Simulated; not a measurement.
# Simulated XPS, UPS and emission spectra of YNb6Sn6, part 2 of 3

Aim: the valence spectrum of YNb6Sn6 from He I to hard X-rays, and which orbitals make each feature. Spin–orbit coupling is left out of the bands throughout.

DFT, PBEsol, plane-wave PAW, default files, scalar-relativistic (the session's first sound run).

So far. Step 2 (The base run): The DOS rests on a finite mesh, so a small value at the Fermi level is uncertain. At the Fermi level the DOS is 2.15 states/eV a cell, and on the broadened curves Nb 4d holds 73 % of the total there.

## Step 3: With RPBE

This step: DFT, RPBE, plane-wave PAW, default files, scalar-relativistic.

The run is repeated with RPBE on the same cell, to see how much the levels hang on the functional.

The input, input.yaml:

```yaml
crystal:
  lattice:
    - [5.7498, 0.0, 0.0]
    - [-2.8749, 4.9794728667, 0.0]
    - [0.0, 0.0, 9.5003]
  atoms:
    - { symbol: Sn, position: [0.3333333333, 0.6666666667, 0.5] }
    - { symbol: Sn, position: [0.6666666667, 0.3333333333, 0.5] }
    - { symbol: Sn, position: [0.3333333333, 0.6666666667, 0.0] }
    - { symbol: Sn, position: [0.6666666667, 0.3333333333, 0.0] }
    - { symbol: Sn, position: [0.0, 0.0, 0.82954] }
    - { symbol: Sn, position: [0.0, 0.0, 0.17046] }
    - { symbol: Nb, position: [0.5, 0.0, 0.74926] }
    - { symbol: Nb, position: [0.5, 0.5, 0.74926] }
    - { symbol: Nb, position: [0.0, 0.5, 0.74926] }
    - { symbol: Nb, position: [0.0, 0.5, 0.25074] }
    - { symbol: Nb, position: [0.5, 0.5, 0.25074] }
    - { symbol: Nb, position: [0.5, 0.0, 0.25074] }
    - { symbol: "Y", position: [0.0, 0.0, 0.5] }
kpoints:
  mp_grid: { grid: [6, 6, 4] }
  band_path:
    path:
      - [[0.0, 0.0, 0.0], [0.5, 0.0, 0.0], [0.333333, 0.333333, 0.0], [0.0, 0.0, 0.0], [0.0, 0.0, 0.5], [0.5, 0.0, 0.5], [0.333333, 0.333333, 0.5], [0.0, 0.0, 0.5]]
      - [[0.5, 0.0, 0.5], [0.5, 0.0, 0.0]]
      - [[0.333333, 0.333333, 0.5], [0.333333, 0.333333, 0.0]]
    npoints: 6
scf:
  occupations: { method: fermi_dirac, width: 0.05 }
  n_extra_bands: 30
hamiltonian:
  xc: rpbe
  pseudopotentials: { kind: paw }
output:
  forces: true
  stress: true
  dos:
    projected: true
    de: 0.05
    e_range: [-36, 12]
    nscf_kmesh: { grid: [12, 12, 6] }
  fatbands: true
```

Run with:

```bash
$ dft run input.yaml --threads 4 --pin off --max-ram 8192MiB --backend cpu --events-out ev --progress --plain --runs-dir out
```

Numbers of over 12 decimals in the logs are rounded to 6 here.

What it wrote:

```text
[...]
Crystal: 13 atoms, lattice volume = 272.003 Å³
Basis set: ecut = 420 eV, 5299 PW (Γ), exchange–correlation on 80×80×128 points (8 copies of the dense FFT grid, shifted against one another)
Bands: 117, of which v1, the nominal top of the filled ones, is band 87 counted from 1 (86 counted from 0)
Symmetry: 24 space group operations
[...]
k-points: 21 of 144
[...]
SCF iter   1: F=—  HF=-67410.780142 eV  |F-HF|=—  |Δ(HF+E_count)|=         —  Δρ=4.02e-3  dr2=7.56e-2  ethr=1.77e-3  ⟨swp⟩=5.4  Hψ=9319  notcnv=0  defer=104
[...]
SCF iter   7: F=-67410.773249 eV  HF=-67410.773249 eV  |F-HF|=8.07e-8  |Δ(HF+E_count)|=   1.45e-7  Δρ=4.06e-6  dr2=9.59e-8  ethr=5.78e-11  ⟨swp⟩=9.0  Hψ=12831  notcnv=0
SCF 1 converged in 7 iterations: F = -67410.773249 eV  dr2 = 9.59e-8
[...]
NSCF: frozen V_eff on 57 k-points
[...]
SCF converged after 7 iterations
Free energy (F): -67410.773249 eV
[...]
Internal energy: -67410.751864 eV  (E = F + TS)
E sigma→0 (E₀):  -67410.762556 eV
Entropy (-TS):   -0.021385 eV (-1.645 meV/atom)
Fermi energy:    15.051188 eV
[...]
--- Forces (eV/Å), atoms counted from 1 ---
  atom   1  Sn    -0.00000000     0.00000000    -0.00000000
  atom   2  Sn    -0.00000000    -0.00000000     0.00000000
  atom   3  Sn     0.00000000    -0.00000000    -0.00000000
  atom   4  Sn    -0.00000000     0.00000000     0.00000000
  atom   5  Sn    -0.00000000     0.00000000     0.15310610
  atom   6  Sn     0.00000000     0.00000000    -0.15310610
  atom   7  Nb    -0.00000000     0.00000000    -0.01475459
  atom   8  Nb    -0.00000000     0.00000000    -0.01475459
  atom   9  Nb     0.00000000    -0.00000000    -0.01475459
  atom  10  Nb    -0.00000000    -0.00000000     0.01475459
  atom  11  Nb     0.00000000     0.00000000     0.01475459
  atom  12  Nb     0.00000000     0.00000000     0.01475459
  atom  13  Y      0.00000000     0.00000000     0.00000000
  max |Σ_I F_I| component: 1.78e-17 eV/Å
--- Stress (GPa, compression-positive) ---
        5.955855      -0.000000       0.000000
        0.000000       5.955855       0.000000
        0.000000       0.000000       7.104502
  P = ⅓ Tr σ = 6.3387 GPa (63.387 kbar)
--- Band table (eV; the first three rows and the last of 21) ---
  k-point 0: bands = [... 83 lower, 13.7641, 14.4708, 14.4708, 14.7152, 15.7758, 15.7758, 16.9892, 17.1389, ... 26 higher]
  k-point 1: bands = [... 83 lower, 14.0160, 14.0160, 14.4309, 14.4309, 16.2256, 16.2256, 16.6528, 17.0150, ... 26 higher]
  k-point 2: bands = [... 83 lower, 14.2670, 14.2670, 14.3104, 14.3104, 16.2197, 16.8585, 16.8585, 17.0711, ... 26 higher]
  k-point 20: bands = [... 83 lower, 14.3773, 14.4652, 14.4652, 15.6451, 15.8547, 15.8547, 15.8952, 15.8952, ... 26 higher]
```

Wall time 47 s (4 threads of Intel Xeon at 2.60GHz (Ice Lake), shared host); peak memory 1.7 GiB; 3.1 min of CPU time.

This step gave:

```yaml
free_energy: -67410.7732 eV
energy_at_zero_smearing: -67410.7626 eV
smearing_term_ts: 0.02139 eV
fermi_energy: 15.05 eV
pressure: 6.339 GPa
dos_at_the_fermi_level: 2.116 states/eV/cell
```

Electronic bands along the path, in eV, zero at the Fermi level; # counts the bands kept:

```
    point    #25    #26    #27    #28    #29    #30   #31   #32
        Γ  -1.27  -1.27  -0.56  -0.56  -0.32   0.74  0.74  1.96
        M  -0.51  -0.44  -0.37  -0.28   0.03   0.16  0.24  0.59
        K  -0.52  -0.51  -0.19  -0.19  -0.06  -0.06  0.62  0.68
        Γ  -1.27  -1.27  -0.56  -0.56  -0.32   0.74  0.74  1.96
        A  -1.26  -0.77  -0.77  -0.72  -0.72   1.19  1.82  1.82
        L  -0.55  -0.51  -0.46  -0.03   0.16   0.28  0.42  0.59
        H  -0.66  -0.66  -0.57  -0.57   0.61   0.82  0.82  0.86
        A  -1.26  -0.77  -0.77  -0.72  -0.72   1.19  1.82  1.82
jump to L  -0.55  -0.51  -0.46  -0.03   0.16   0.28  0.42  0.59
        M  -0.51  -0.44  -0.37  -0.28   0.03   0.16  0.24  0.59
jump to H  -0.66  -0.66  -0.57  -0.57   0.61   0.82  0.82  0.86
        K  -0.52  -0.51  -0.19  -0.19  -0.06  -0.06  0.62  0.68
```

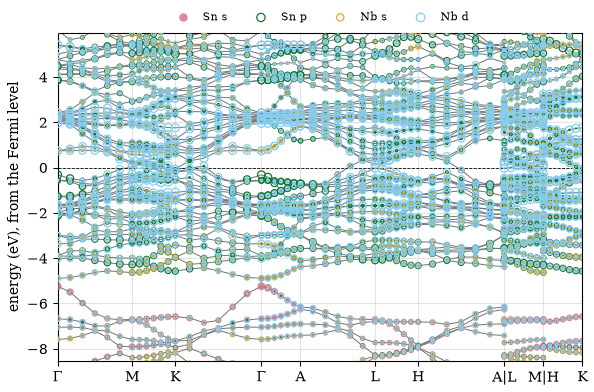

Electronic bands along the path; dots are coloured as in the legend, and their area grows with the weight.

The two runs compared:

```
                               quantity  this run  base run  difference
DOS at the Fermi level (states/eV/cell)    2.1161    2.1461     -0.0300
```

Of the bands kept, 3 cross the Fermi level on this path.

## Step 4: With LDA

This step: DFT, LDA, plane-wave PAW, default files, scalar-relativistic.

The run is repeated with LDA on the same cell, to see how much the levels hang on the functional.

Edit input.yaml of step 3 so:

```diff
@@ -31,3 +31,3 @@
 hamiltonian:
-  xc: rpbe
+  xc: lda
   pseudopotentials: { kind: paw }
```

What it wrote:

```text
[...]
Crystal: 13 atoms, lattice volume = 272.003 Å³
Basis set: ecut = 420 eV, 5299 PW (Γ)
Bands: 117, of which v1, the nominal top of the filled ones, is band 87 counted from 1 (86 counted from 0)
Symmetry: 24 space group operations
[...]
k-points: 21 of 144
[...]
SCF iter   1: F=—  HF=-65683.135206 eV  |F-HF|=—  |Δ(HF+E_count)|=         —  Δρ=7.62e-3  dr2=7.13e-2  ethr=1.77e-3  ⟨swp⟩=5.4  Hψ=9366  notcnv=0  defer=92
[...]
SCF iter   8: F=-65683.110721 eV  HF=-65683.110721 eV  |F-HF|=7.28e-9  |Δ(HF+E_count)|=   3.84e-8  Δρ=1.27e-6  dr2=9.71e-9  ethr=5.78e-11  ⟨swp⟩=10.1  Hψ=10177  notcnv=0
SCF 1 converged in 8 iterations: F = -65683.110721 eV  dr2 = 9.71e-9
[...]
SCF converged after 8 iterations
Free energy (F): -65683.110721 eV
[...]
Internal energy: -65683.090433 eV  (E = F + TS)
E sigma→0 (E₀):  -65683.100577 eV
Entropy (-TS):   -0.020288 eV (-1.561 meV/atom)
Fermi energy:    14.644392 eV
[...]
--- Forces (eV/Å), atoms counted from 1 ---
  atom   1  Sn     0.00000000     0.00000000    -0.00000000
  atom   2  Sn    -0.00000000    -0.00000000     0.00000000
  atom   3  Sn     0.00000000    -0.00000000    -0.00000000
  atom   4  Sn    -0.00000000     0.00000000     0.00000000
  atom   5  Sn     0.00000000     0.00000000    -0.16126487
  atom   6  Sn     0.00000000     0.00000000     0.16126487
  atom   7  Nb    -0.00000000     0.00000000     0.04952460
  atom   8  Nb    -0.00000000     0.00000000     0.04952460
  atom   9  Nb     0.00000000    -0.00000000     0.04952460
  atom  10  Nb    -0.00000000     0.00000000    -0.04952460
  atom  11  Nb     0.00000000     0.00000000    -0.04952460
  atom  12  Nb     0.00000000     0.00000000    -0.04952460
  atom  13  Y      0.00000000    -0.00000000     0.00000000
  max |Σ_I F_I| component: 6.94e-18 eV/Å
--- Stress (GPa, compression-positive) ---
       -3.962296      -0.000000       0.000000
       -0.000000      -3.962296       0.000000
        0.000000       0.000000      -3.563240
  P = ⅓ Tr σ = -3.8293 GPa (-38.293 kbar)
--- Band table (eV; the first three rows and the last of 21) ---
  k-point 0: bands = [... 83 lower, 13.3986, 14.0913, 14.0913, 14.3154, 15.3659, 15.3659, 16.5532, 16.6510, ... 26 higher]
  k-point 1: bands = [... 83 lower, 13.6410, 13.6410, 14.0526, 14.0526, 15.8173, 15.8173, 16.1400, 16.5783, ... 26 higher]
  k-point 2: bands = [... 83 lower, 13.8816, 13.8816, 13.9417, 13.9417, 15.7032, 16.4272, 16.4272, 16.6329, ... 26 higher]
  k-point 20: bands = [... 83 lower, 13.9722, 14.0613, 14.0613, 15.2214, 15.4500, 15.4500, 15.4894, 15.4894, ... 26 higher]
```

Wall time 47 s (4 threads); peak memory 1.7 GiB; 3.1 min of CPU time.

Numbers from this step:

* free energy: -65683.1107 eV
* energy at zero smearing: -65683.1006 eV
* smearing term TS: 0.02029 eV
* Fermi energy: 14.64 eV
* pressure: -3.829 GPa
* share of occupied states in no projected shell: 0.0031 of the occupied states in the window
* DOS at the Fermi level: 2.179 states/eV/cell

Electronic bands along the path, in eV, zero at the Fermi level; # counts the bands kept:

```
    point    #25    #26    #27    #28    #29    #30   #31   #32
        Γ  -1.23  -1.23  -0.53  -0.53  -0.31   0.74  0.74  1.93
        M  -0.53  -0.42  -0.38  -0.26   0.07   0.17  0.23  0.58
        K  -0.52  -0.52  -0.21  -0.21  -0.06  -0.06  0.57  0.68
        Γ  -1.23  -1.23  -0.53  -0.53  -0.31   0.74  0.74  1.93
        A  -1.29  -0.74  -0.74  -0.68  -0.68   1.08  1.80  1.80
        L  -0.55  -0.50  -0.45  -0.01   0.17   0.28  0.40  0.56
        H  -0.65  -0.65  -0.56  -0.56   0.60   0.82  0.82  0.86
        A  -1.29  -0.74  -0.74  -0.68  -0.68   1.08  1.80  1.80
jump to L  -0.55  -0.50  -0.45  -0.01   0.17   0.28  0.40  0.56
        M  -0.53  -0.42  -0.38  -0.26   0.07   0.17  0.23  0.58
jump to H  -0.65  -0.65  -0.56  -0.56   0.60   0.82  0.82  0.86
        K  -0.52  -0.52  -0.21  -0.21  -0.06  -0.06  0.57  0.68
```

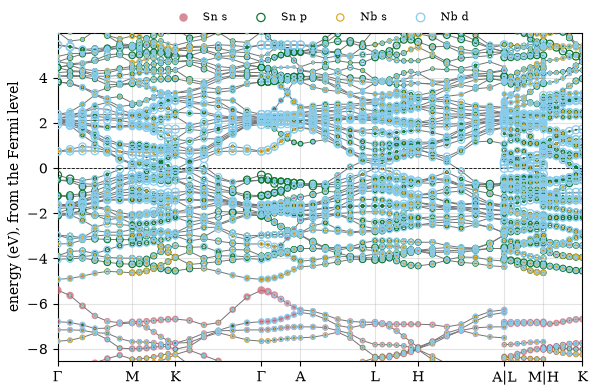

Electronic bands along the path; dots are coloured as in the legend, and their area grows with the weight.

The two runs compared:

```
                               quantity  this run  base run  difference
DOS at the Fermi level (states/eV/cell)    2.1794    2.1461      0.0333
```

Of the bands kept, 3 cross the Fermi level on this path.

## Step 5: A coarser DOS mesh

This step: DFT, PBEsol, plane-wave PAW, default files, scalar-relativistic.

A coarser mesh is cheaper; this run shows what it does to the DOS.

input.yaml, the sections that differ from step 4:

```yaml
kpoints:
  mp_grid: { grid: [6, 6, 4] }
hamiltonian:
  xc: pbesol
  pseudopotentials: { kind: paw }
output:
  forces: true
  stress: true
  dos:
    projected: true
    de: 0.05
    e_range: [-36, 12]
    nscf_kmesh: { grid: [3, 3, 2] }
# crystal, scf: as in step 4
```

What it wrote:

```text
[...]
Crystal: 13 atoms, lattice volume = 272.003 Å³
Basis set: ecut = 420 eV, 5299 PW (Γ), exchange–correlation on 80×80×128 points (8 copies of the dense FFT grid, shifted against one another)
Bands: 117, of which v1, the nominal top of the filled ones, is band 87 counted from 1 (86 counted from 0)
Symmetry: 24 space group operations
[...]
k-points: 21 of 144
[...]
SCF iter   1: F=—  HF=-66471.285872 eV  |F-HF|=—  |Δ(HF+E_count)|=         —  Δρ=4.31e-3  dr2=4.15e-2  ethr=1.77e-3  ⟨swp⟩=5.5  Hψ=9366  notcnv=0  defer=90
[...]
SCF iter   7: F=-66471.274278 eV  HF=-66471.274278 eV  |F-HF|=9.98e-8  |Δ(HF+E_count)|=   1.37e-7  Δρ=3.84e-6  dr2=9.75e-8  ethr=5.78e-11  ⟨swp⟩=9.0  Hψ=12205  notcnv=0
SCF 1 converged in 7 iterations: F = -66471.274278 eV  dr2 = 9.75e-8
[...]
SCF converged after 7 iterations
Free energy (F): -66471.274278 eV
[...]
Internal energy: -66471.253773 eV  (E = F + TS)
E sigma→0 (E₀):  -66471.264025 eV
Entropy (-TS):   -0.020505 eV (-1.577 meV/atom)
Fermi energy:    14.804343 eV
[...]
--- Forces (eV/Å), atoms counted from 1 ---
  atom   1  Sn     0.00000000     0.00000000    -0.00000000
  atom   2  Sn    -0.00000000    -0.00000000     0.00000000
  atom   3  Sn     0.00000000    -0.00000000    -0.00000000
  atom   4  Sn    -0.00000000     0.00000000     0.00000000
  atom   5  Sn     0.00000000    -0.00000000    -0.02523916
  atom   6  Sn     0.00000000     0.00000000     0.02523916
  atom   7  Nb    -0.00000000     0.00000000     0.02358798
  atom   8  Nb    -0.00000000     0.00000000     0.02358798
  atom   9  Nb     0.00000000     0.00000000     0.02358798
  atom  10  Nb     0.00000000     0.00000000    -0.02358798
  atom  11  Nb     0.00000000     0.00000000    -0.02358798
  atom  12  Nb     0.00000000     0.00000000    -0.02358798
  atom  13  Y      0.00000000     0.00000000     0.00000000
  max |Σ_I F_I| component: 1.39e-17 eV/Å
--- Stress (GPa, compression-positive) ---
       -1.095087       0.000000       0.000000
       -0.000000      -1.095087       0.000000
        0.000000       0.000000      -0.328213
  P = ⅓ Tr σ = -0.8395 GPa (-8.395 kbar)
--- Band table (eV; the first three rows and the last of 21) ---
  k-point 0: bands = [... 83 lower, 13.5255, 14.2285, 14.2285, 14.4607, 15.5266, 15.5266, 16.7346, 16.8735, ... 26 higher]
  k-point 1: bands = [... 83 lower, 13.7742, 13.7742, 14.1888, 14.1888, 15.9774, 15.9774, 16.3575, 16.7603, ... 26 higher]
  k-point 2: bands = [... 83 lower, 14.0222, 14.0222, 14.0711, 14.0711, 15.9197, 16.6036, 16.6036, 16.8166, ... 26 higher]
  k-point 20: bands = [... 83 lower, 14.1285, 14.2149, 14.2149, 15.3903, 15.6098, 15.6098, 15.6510, 15.6510, ... 26 higher]
```

Run time: 11 s. Hardware: 4 threads; peak memory 1.3 GiB; 41 s of CPU time.

This step gave:

| Quantity | Value |
| --- | --- |
| free energy | -66471.2743 eV |
| energy at zero smearing | -66471.2640 eV |
| smearing term TS | 0.02051 eV |
| Fermi energy | 14.80 eV |
| pressure | -0.8395 GPa |
| share of occupied states in no projected shell | 0.0032 of the occupied states in the window |
| DOS at the Fermi level | 4.181 states/eV/cell |

The two runs compared:

```
                               quantity  this run  base run  difference
DOS at the Fermi level (states/eV/cell)    4.1814    2.1461        2.04
```

(Continued in part 3 of 3.)

[Logs are printed without paths, hosts, clocks, repeated set-up lines and the standing remarks that a program may print on its own settings, such as how far it seeks lower states.]

[Hosts, paths, dates, database ids (printed as entryN), source tags and the programs' standing remarks are cut or masked in the printed files.]

[Maps of the electrostatic potential energy from the program leave out the sawtooth potential of an applied field or a dipole correction, so their vacuum need not be flat; work functions include it.]

[Peak lists hold at most the 14 tallest peaks of each spectrum; further lines can be left out.]
